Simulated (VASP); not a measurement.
# Driving VASP from ASE on HfO2, part 2 of 3

Do ASE scripts that read HfO2 from different structure formats give one answer, and do several routes find one equilibrium volume? All runs use PBE. Left out of this account: 1 further run (fields: a reference on another mesh). The start is a computed cell from the Materials Project.

VASP 6.6.1; PBE; plane waves and PAW (Hf_pv, O).

So far. Step 2 (Total energy, forces and stress (PBE, through ASE)): The pressure is 6.53 GPa and the largest force 0.099 eV/Å, so the cell is not at a minimum at these settings. Step 3 (A single point (PBE, through ASE)): The energy lies +0.01 meV an atom from the first script, on another mesh.

## 4. Full relaxation (PBE, through ASE)

Properties are meant for the cell that this level of theory prefers, so cell and atoms are relaxed first (ISIF = 3) until forces and stress are small; EDIFFG sets the threshold.

File run.py:

```python
import numpy as np
from ase.calculators.vasp import Vasp
from ase.io import read

atoms = read('HfO2.cif')

calc = Vasp(
    xc='pbe',
    pp='PBE',
    prec='Accurate',
    encut=520,
    ediff=1e-06,
    nelm=100,
    ismear=-1,
    sigma=0.05,
    lreal=False,
    algo='Normal',
    nbands=28,
    lasph=True,
    lorbit=11,
    lwave=False,
    lcharg=False,
    kpar=4,
    ibrion=2,
    nsw=60,
    isif=3,
    ediffg=-0.01,
    pp_version='64',
    setups={'Hf': '_pv', 'O': ''},
    kpts=(7, 7, 5),
    gamma=True,
    txt='vasp.out',
)
atoms.calc = calc

print("energy (eV):", round(atoms.get_potential_energy(), 6))
print("Fermi level (eV):", round(calc.get_fermi_level(), 4))
print("forces (eV/A):")
print(np.round(atoms.get_forces(), 4))
print("stress (GPa, Voigt, tension positive):", np.round(atoms.get_stress() * 160.21766, 3))
print("cell (A, degrees):", np.round(atoms.cell.cellpar(), 4))
print("volume (A^3):", round(atoms.get_volume(), 4))
print("positions:")
print(np.round(atoms.get_scaled_positions(), 5))
```

File HfO2.cif:

```cif
data_HfO2
_cell_length_a 3.55801933
_cell_length_b 3.55801933
_cell_length_c 5.17186121
_cell_angle_alpha 90.00000000
_cell_angle_beta 90.00000000
_cell_angle_gamma 90.00000000
_space_group_name_H-M_alt 'P1'
_space_group_name_Hall 'P 1'
_space_group_IT_number 1
loop_
_space_group_symop_operation_xyz
'x,y,z'
loop_
_atom_site_label
_atom_site_type_symbol
_atom_site_symmetry_multiplicity
_atom_site_Wyckoff_symbol
_atom_site_fract_x
_atom_site_fract_y
_atom_site_fract_z
_atom_site_occupancy
Hf1 Hf 1 a 0.5000000000 0.5000000000 0.5000000000 1
Hf2 Hf 1 a 0.0000000000 0.0000000000 0.0000000000 1
O1 O 1 a 0.0000000000 0.5000000000 0.6972078800 1
O2 O 1 a 0.5000000000 0.0000000000 0.8027921200 1
O3 O 1 a 0.5000000000 0.0000000000 0.3027921200 1
O4 O 1 a 0.0000000000 0.5000000000 0.1972078800 1
```

Potentials, in the order of the species: Hf_pv and O (PBE family, release 64).

Started as:

```console
$ export ASE_VASP_COMMAND="mpirun -np 4 vasp_std"
$ python run.py
```

What it wrote:

```text
energy (eV): -60.699872
Fermi level (eV): 4.4663
forces (eV/A):
[[ 0.     -0.     -0.    ]
 [-0.     -0.     -0.    ]
 [ 0.     -0.     -0.0029]
 [-0.     -0.      0.0029]
 [-0.      0.      0.0029]
 [ 0.     -0.     -0.0029]]
stress (GPa, Voigt, tension positive): [ 0.134  0.134  0.128 -0.    -0.    -0.   ]
cell (A, degrees): [ 3.5894  3.5894  5.2295 90.     90.     90.    ]
volume (A^3): 67.375
positions:
[[0.5     0.5     0.5    ]
 [0.      0.      0.     ]
 [0.      0.5     0.69486]
 [0.5     0.      0.80514]
 [0.5     0.      0.30514]
 [0.      0.5     0.19486]]
```

Elapsed: 66 s, on 4 MPI ranks of Intel Xeon Platinum 8488C (Sapphire Rapids), shared host; peak memory 0.83 GiB; 4.3 min of CPU time.

ASE turned this into the INCAR:

```
ENCUT = 520.000000
SIGMA = 0.050000
EDIFF = 1.00e-06
EDIFFG = -1.00e-02
ALGO = Normal
GGA = PE
PREC = Accurate
IBRION = 2
ISIF = 3
ISMEAR = -1
KPAR = 4
LORBIT = 11
NBANDS = 28
NELM = 100
NSW = 60
LASPH = .TRUE.
LCHARG = .FALSE.
LWAVE = .FALSE.
LREAL = .FALSE.
```

ASE turned this into the KPOINTS:

```
KPOINTS created by Atomic Simulation Environment
0
Gamma
7 7 5
0 0 0
```

VASP's own log, vasp.out:

```text
[... set-up lines as in an earlier step ...]
 entering main loop
       N       E                     dE             d eps       ncg     rms          rms(c)
[... 14 cycles as in an earlier step ...]
   1 F= -.60665523E+02 E0= -.60665523E+02  d E =-.606655E+02
 curvature:   0.00 expect dE= 0.000E+00 dE for cont linesearch  0.000E+00
 trial: gam= 0.00000 g(F)=  0.190E-02 g(S)=  0.172E+00 ort = 0.000E+00 (trialstep = 0.100E+01)
 search vector abs. value=  0.174E+00
 bond charge predicted
       N       E                     dE             d eps       ncg     rms          rms(c)
DAV:   1    -0.614780993186E+02   -0.81258E+00   -0.22512E+01  1716   0.345E+01    0.169E+01
DAV:   2    -0.607608248142E+02    0.71727E+00   -0.36955E+00  1844   0.113E+01    0.398E+00
DAV:   3    -0.606464207342E+02    0.11440E+00   -0.16130E-01  1976   0.280E+00    0.223E+00
DAV:   4    -0.606188900704E+02    0.27531E-01   -0.92605E-02  2052   0.195E+00    0.185E+00
DAV:   5    -0.606192391531E+02   -0.34908E-03   -0.34264E-03  2108   0.344E-01    0.218E+00
DAV:   6    -0.606203894899E+02   -0.11503E-02   -0.46207E-03  1852   0.396E-01    0.226E+00
DAV:   7    -0.606191925279E+02    0.11970E-02   -0.16721E-03  1944   0.224E-01    0.193E+00
DAV:   8    -0.606191623477E+02    0.30180E-04   -0.46624E-05  2192   0.433E-02    0.183E+00
DAV:   9    -0.606190420496E+02    0.12030E-03   -0.50202E-05  1892   0.394E-02    0.169E+00
DAV:  10    -0.606189352050E+02    0.10684E-03   -0.54486E-05  1892   0.346E-02    0.153E+00
DAV:  11    -0.606188123222E+02    0.12288E-03   -0.11895E-04  1864   0.569E-02    0.107E+00
DAV:  12    -0.606187090324E+02    0.10329E-03   -0.20114E-04  1908   0.721E-02    0.553E-01
DAV:  13    -0.606186786306E+02    0.30402E-04   -0.73698E-05  2048   0.437E-02    0.239E-01
DAV:  14    -0.606186712157E+02    0.74149E-05   -0.20274E-05  1904   0.225E-02    0.780E-02
DAV:  15    -0.606186700346E+02    0.11811E-05   -0.36152E-06  1528   0.918E-03    0.143E-02
DAV:  16    -0.606186699222E+02    0.11243E-06   -0.20706E-07   972   0.266E-03
   2 F= -.60618670E+02 E0= -.60618670E+02  d E =0.468536E-01
[... from here on, the cycles between the ionic steps are left out ...]
   3 F= -.60698419E+02 E0= -.60698419E+02  d E =-.328959E-01
   4 F= -.60698417E+02 E0= -.60698417E+02  d E =-.328938E-01
   5 F= -.60698803E+02 E0= -.60698803E+02  d E =-.385486E-03
   6 F= -.60699496E+02 E0= -.60699496E+02  d E =-.107880E-02
   7 F= -.60698810E+02 E0= -.60698810E+02  d E =-.393148E-03
   8 F= -.60699586E+02 E0= -.60699586E+02  d E =-.116913E-02
   9 F= -.60699844E+02 E0= -.60699844E+02  d E =-.257794E-03
 trial-energy change:   -0.000258  1 .order   -0.000263   -0.000395   -0.000130
 step:   1.0785(harm=  1.0107)  dis= 0.00365  next Energy=   -60.699882 (dE=-0.295E-03)
 bond charge predicted
       N       E                     dE             d eps       ncg     rms          rms(c)
DAV:   1    -0.606998984213E+02   -0.53705E-04   -0.44923E-02  1680   0.137E+00    0.112E-01
DAV:   2    -0.606998946500E+02    0.37713E-05   -0.93107E-04  2032   0.184E-01    0.578E-02
DAV:   3    -0.606998794912E+02    0.15159E-04   -0.18479E-05  2076   0.302E-02    0.358E-02
DAV:   4    -0.606998722126E+02    0.72786E-05   -0.23920E-05  1960   0.348E-02    0.165E-02
DAV:   5    -0.606998718743E+02    0.33832E-06   -0.24508E-06  1572   0.109E-02
  10 F= -.60699872E+02 E0= -.60699872E+02  d E =-.285475E-03
 curvature:  -0.98 expect dE=-0.744E-04 dE for cont linesearch -0.143E-05
 trial: gam= 0.19194 g(F)=  0.167E-05 g(S)=  0.744E-04 ort =-0.415E-04 (trialstep = 0.758E+00)
 search vector abs. value=  0.104E-03
 reached required accuracy - stopping structural energy minimisation
```

OUTCAR, selected parts (step 4):

```text
 Found     30 irreducible k-points:

   NELECT =      44.0000    total number of electrons

 E-fermi :   4.4663

 k-point     1 :       0.0000    0.0000    0.0000
  band No.  band energies     occupation
    ...
     18       1.9705      2.00000
     19       2.5406      2.00000
     20       3.1516      2.00000
     21       3.2143      2.00000
     22       3.2143      2.00000
     23       7.9687      0.00000
     24       7.9744      0.00000
     25       9.1819      0.00000
     26       9.3433      0.00000
     27       9.6753      0.00000
    ...

 k-point     2 :       0.1429    0.0000    0.0000
  band No.  band energies     occupation
    ...
     18       1.8097      2.00000
     19       2.5709      2.00000
     20       2.8475      2.00000
     21       3.0592      2.00000
     22       3.1924      2.00000
     23       8.1905      0.00000
     24       8.3071      0.00000
     25       9.1518      0.00000
     26       9.3390      0.00000
     27      10.0959      0.00000
    ...

  Total       -0.0563403     -0.0563403     -0.0539335      0.0000000      0.0000000      0.0000000
  in kB       -1.3397733     -1.3397733     -1.2825385      0.0000000      0.0000000      0.0000000
  external PRESSURE =      -1.3206950 kB  Pullay stress =       0.0000000 kB

  energy-cutoff  :      520.00
  volume of cell :       67.37
      direct lattice vectors                 reciprocal lattice vectors
     3.589375870  0.000000000  0.000000000     0.278599967  0.000000000  0.000000000
     0.000000000  3.589375870  0.000000000     0.000000000  0.278599967  0.000000000
    -0.000000000  0.000000000  5.229505693    -0.000000000  0.000000000  0.191222662

 POSITION                                       TOTAL-FORCE (eV/Angst)
 -----------------------------------------------------------------------------------
      1.79469      1.79469      2.61475         0.000000     -0.000000     -0.000000
      0.00000      0.00000      0.00000        -0.000000     -0.000000     -0.000000
     -0.00000      1.79469      3.63380         0.000000     -0.000000     -0.002942
      1.79469      0.00000      4.21046        -0.000000     -0.000000      0.002942
      1.79469      0.00000      1.59571        -0.000000      0.000000      0.002942
     -0.00000      1.79469      1.01904         0.000000     -0.000000     -0.002942
 -----------------------------------------------------------------------------------
    total drift:                                0.000000      0.000000      0.000000

  FREE ENERGIE OF THE ION-ELECTRON SYSTEM (eV)
  ---------------------------------------------------
  free  energy   TOTEN  =       -60.6998718743 eV

  energy  without entropy=      -60.6998718743  energy(sigma->0) =      -60.69987187

 reached required accuracy - stopping structural energy minimisation

 total charge
# of ion       s       p       d       tot
------------------------------------------
    1        0.308   6.576   1.442   8.326
    2        0.308   6.576   1.442   8.326
    3        1.563   3.546   0.000   5.109
    4        1.563   3.546   0.000   5.109
    5        1.563   3.546   0.000   5.109
    6        1.563   3.546   0.000   5.109
--------------------------------------------------
tot          6.869  27.334   2.883  37.086

[... 8 parts as in an earlier step ...]

[... 5 further parts left out ...]
```

CONTCAR:

```
Hf O
   1.00000000000000
     3.5893758696457856    0.0000000000000000    0.0000000000000000
     0.0000000000000000    3.5893758696457856    0.0000000000000000
    -0.0000000000000000    0.0000000000000000    5.2295056925320651
  Hf              O
     2     4
Direct
     0.5000000000000000    0.5000000000000000    0.5000000000000000
     0.0000000000000000    0.0000000000000000    0.0000000000000000
     0.0000000000000000    0.5000000000000000    0.6948640685999464
     0.5000000000000000    0.0000000000000000    0.8051359314000536
     0.5000000000000000    0.0000000000000000    0.3051359314000535
     0.0000000000000000    0.5000000000000000    0.1948640685999465
```

The run keeps the 16 symmetry operations of its start, so it cannot find a distortion of lower symmetry.

Step by step:

```
step  energy less that of the first step (eV)  largest force (eV/Å)  pressure (GPa)  volume (Å³)
   1                                   0.0000                0.0992            6.53        65.47
   2                                   0.0469                0.2506           -9.01        69.78
   3                                  -0.0329                0.0467           -0.11        67.12
   4                                  -0.0329                0.0438            0.12        67.08
   5                                  -0.0333                0.0398            0.11        67.12
   6                                  -0.0340                0.0271            0.09        67.22
   7                                  -0.0333                0.0019            0.08        67.43
   8                                  -0.0341                0.0205            0.08        67.27
   9                                  -0.0343                0.0093           -0.05        67.34
  10                                  -0.0343                0.0029           -0.13        67.37
```

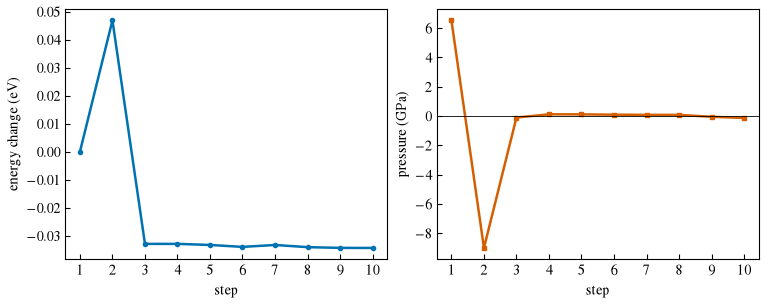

Energy and pressure along the relaxation.

```
conventional cell, symmetrised  before  after  change
                         a (Å)   3.558  3.589  +0.9 %
                         b (Å)   3.558  3.589  +0.9 %
                         c (Å)   5.172  5.230  +1.1 %
              volume (Å³/atom)   10.91  11.23  +2.9 %
```

The atoms that moved most (Å, as changes of fractional coordinates times the final cell):

```
atom     dx     dy      dz  length
  O3  0.000  0.000  -0.012   0.012
  O4  0.000  0.000   0.012   0.012
  O5  0.000  0.000   0.012   0.012
  O6  0.000  0.000  -0.012   0.012
```

The relaxed structure:

```
Hf O
1.0
     3.58938    0.00000    0.00000
     0.00000    3.58938    0.00000
     0.00000    0.00000    5.22951
Hf O
2 4
Direct
  0.50000 0.50000 0.50000
  0.00000 0.00000 0.00000
  0.00000 0.50000 0.69486
  0.50000 0.00000 0.80514
  0.50000 0.00000 0.30514
  0.00000 0.50000 0.19486
```

Numbers from this step:

* free energy (TOTEN): -60.6999 eV
* Fermi energy: 4.466 eV
* pressure: -0.1321 GPa
* SCF cycles over all ionic steps: 80
* gap on the k-mesh: 4.688 eV
* least direct gap on the k-mesh: 4.754 eV

It ends with a largest force of 0.003 eV/Å and a pressure of -0.13 GPa.

## 5. Energy against volume, from ASE (PBE)

An ASE loop scales the volume and fits the energies, which gives the bulk modulus from energies alone.

File run.py:

```python
import numpy as np
from ase.calculators.vasp import Vasp
from ase.io import read
from ase.eos import EquationOfState
from ase.units import GPa

atoms = read('structure.vasp')

calc = Vasp(
    xc='pbe',
    pp='PBE',
    prec='Accurate',
    encut=520,
    ediff=1e-06,
    nelm=100,
    ismear=-1,
    sigma=0.05,
    lreal=False,
    algo='Normal',
    nbands=28,
    lasph=True,
    lorbit=11,
    lwave=False,
    lcharg=False,
    kpar=4,
    isif=2,
    pp_version='64',
    setups={'Hf': '_pv', 'O': ''},
    kpts=(7, 7, 5),
    gamma=True,
    txt='vasp.out',
)
atoms.calc = calc

cell, volumes, energies = atoms.get_cell(), [], []
for x in [0.94, 0.96, 0.98, 1.0, 1.02, 1.04, 1.06]:
    atoms.set_cell(cell * x ** (1 / 3), scale_atoms=True)
    volumes.append(atoms.get_volume())
    energies.append(atoms.get_potential_energy())
    print(f"{x:.2f}  V = {volumes[-1]:.4f} A^3  E = {energies[-1]:.6f} eV")
v0, e0, b0 = EquationOfState(volumes, energies, eos="birchmurnaghan").fit()
print(f"V0 = {v0:.4f} A^3  E0 = {e0:.6f} eV  B0 = {b0 / GPa:.2f} GPa")
```

File structure.vasp:

```
HfO2
1.0
    3.5580193300      0.0000000000      0.0000000000
    0.0000000000      3.5580193300      0.0000000000
    0.0000000000      0.0000000000      5.1718612100
Hf O
2 4
Direct
    0.5000000000      0.5000000000      0.5000000000
    0.0000000000      0.0000000000      0.0000000000
    0.0000000000      0.5000000000      0.6972078800
    0.5000000000      0.0000000000      0.8027921200
    0.5000000000      0.0000000000      0.3027921200
    0.0000000000      0.5000000000      0.1972078800
```

What it wrote:

```text
0.94  V = 61.5448 A^3  E = -60.277104 eV
0.96  V = 62.8543 A^3  E = -60.459508 eV
0.98  V = 64.1637 A^3  E = -60.587146 eV
1.00  V = 65.4732 A^3  E = -60.665523 eV
1.02  V = 66.7826 A^3  E = -60.699247 eV
1.04  V = 68.0921 A^3  E = -60.692871 eV
1.06  V = 69.4016 A^3  E = -60.650107 eV
V0 = 67.2135 A^3  E0 = -60.701405 eV  B0 = 243.99 GPa
```

Wall time 83 s (4 MPI ranks); peak memory 0.77 GiB.

ASE turned this into the INCAR:

```
ENCUT = 520.000000
SIGMA = 0.050000
EDIFF = 1.00e-06
ALGO = Normal
GGA = PE
PREC = Accurate
ISIF = 2
ISMEAR = -1
KPAR = 4
LORBIT = 11
NBANDS = 28
NELM = 100
LASPH = .TRUE.
LCHARG = .FALSE.
LWAVE = .FALSE.
LREAL = .FALSE.
```

The KPOINTS that ASE wrote:

```
KPOINTS created by Atomic Simulation Environment
0
Gamma
7 7 5
0 0 0
```

vasp.out (the last of its runs):

```text
[banner, memory and clock lines left out]
running    4 mpi-ranks, on    1 nodes
 distrk:  each k-point on    1 cores,    4 groups
 distr:  one band on    1 cores,    1 groups

 POSCAR found type information on POSCAR HfO
 POSCAR found :  2 types and       6 ions
 LDA part: xc-table for (Slater+PW92), standard interpolation
 POSCAR, INCAR and KPOINTS ok, starting setup
 FFT: planning ... GRIDC
 FFT: planning ... GRID_SOFT
 FFT: planning ... GRID
 WAVECAR not read
 WARNING: random wavefunctions but no delay for mixing, default for NELMDL
 entering main loop
       N       E                     dE             d eps       ncg     rms          rms(c)
DAV:   1     0.257163617364E+03    0.25716E+03   -0.25269E+04  1680   0.156E+03
DAV:   2    -0.581526235365E+02   -0.31532E+03   -0.30749E+03  2132   0.380E+02
DAV:   3    -0.718379507101E+02   -0.13685E+02   -0.13647E+02  2048   0.740E+01
DAV:   4    -0.719687184114E+02   -0.13077E+00   -0.13066E+00  2224   0.804E+00
DAV:   5    -0.719699232999E+02   -0.12049E-02   -0.12047E-02  2100   0.715E-01    0.661E+01
DAV:   6    -0.608803297738E+02    0.11090E+02   -0.61902E+01  1912   0.417E+01    0.573E+01
DAV:   7    -0.606994032300E+02    0.18093E+00   -0.26002E+00  2028   0.108E+01    0.370E+01
DAV:   8    -0.606752723635E+02    0.24131E-01   -0.40943E-01  2032   0.500E+00    0.850E+00
DAV:   9    -0.606505036551E+02    0.24769E-01   -0.10739E-01  1896   0.218E+00    0.251E+00
DAV:  10    -0.606499844079E+02    0.51925E-03   -0.77380E-03  2172   0.582E-01    0.481E-02
DAV:  11    -0.606500728232E+02   -0.88415E-04   -0.46633E-04  2088   0.143E-01    0.180E-01
DAV:  12    -0.606501044601E+02   -0.31637E-04   -0.66289E-05  2132   0.480E-02    0.134E-01
DAV:  13    -0.606501066525E+02   -0.21924E-05   -0.46105E-06  1960   0.142E-02    0.141E-02
DAV:  14    -0.606501072673E+02   -0.61477E-06   -0.48560E-07  1184   0.462E-03
   1 F= -.60650107E+02 E0= -.60650107E+02  d E =-.207188E-10
```

Parts of OUTCAR (step 5):

```text
   ENCUT  =  520.0 eV  38.22 Ry    6.18 a.u.   6.75  6.75  9.80*2*pi/ulx,y,z

   NELECT =      44.0000    total number of electrons

 E-fermi :   4.2278

 k-point     1 :       0.0000    0.0000    0.0000
  band No.  band energies     occupation
    ...
     18       1.7970      2.00000
     19       2.4358      2.00000
     20       2.9434      2.00000
     21       3.0226      2.00000
     22       3.0226      2.00000
     23       7.6115      0.00000
     24       7.6378      0.00000
     25       8.7240      0.00000
     26       8.9459      0.00000
     27       9.1819      0.00000
    ...

  Total       -3.4145913     -3.4145913     -2.9460663      0.0000000      0.0000000      0.0000000
  in kB      -78.8279041    -78.8279041    -68.0117218      0.0000000      0.0000000      0.0000000
  external PRESSURE =     -75.2225100 kB  Pullay stress =       0.0000000 kB

 POSITION                                       TOTAL-FORCE (eV/Angst)
 -----------------------------------------------------------------------------------
      1.81390      1.81390      2.63665        -0.000000      0.000000      0.000000
      0.00000      0.00000      0.00000         0.000000      0.000000      0.000000
      0.00000      1.81390      3.67658        -0.000000      0.000000     -0.213844
      1.81390      0.00000      4.23336         0.000000      0.000000      0.213844
      1.81390      0.00000      1.59671        -0.000000      0.000000      0.213844
      0.00000      1.81390      1.03994         0.000000      0.000000     -0.213844
 -----------------------------------------------------------------------------------
    total drift:                                0.000000      0.000000      0.000000

  FREE ENERGIE OF THE ION-ELECTRON SYSTEM (eV)
  ---------------------------------------------------
  free  energy   TOTEN  =       -60.6501072673 eV

  energy  without entropy=      -60.6501072673  energy(sigma->0) =      -60.65010727

[... 5 parts as in an earlier step ...]

[... 11 further parts left out ...]
```

Numbers from this step:

- bulk modulus: 244.0 GPa
- equilibrium volume of the fit: 11.20 Å³/atom

The fitted volume lies -0.24 % from the relaxed one.

[end of part 2 of 3]

[Lines on the potential files, build, host, timing and source positions are cut from VASP's logs without a mark.]

[Logs are printed without paths, hosts, clocks, repeated set-up lines and the standing remarks that a program may print on its own settings, such as how far it seeks lower states.]

[Hosts, paths, dates, database ids (printed as entryN), source tags and the programs' standing remarks are cut or masked in the printed files.]

[A measured line is paired with the nearest computed mode of its activity, which favours agreement.]

[In band tables of VASP the shares of atoms and orbitals are scaled to a sum of 1 inside the atoms' spheres.]
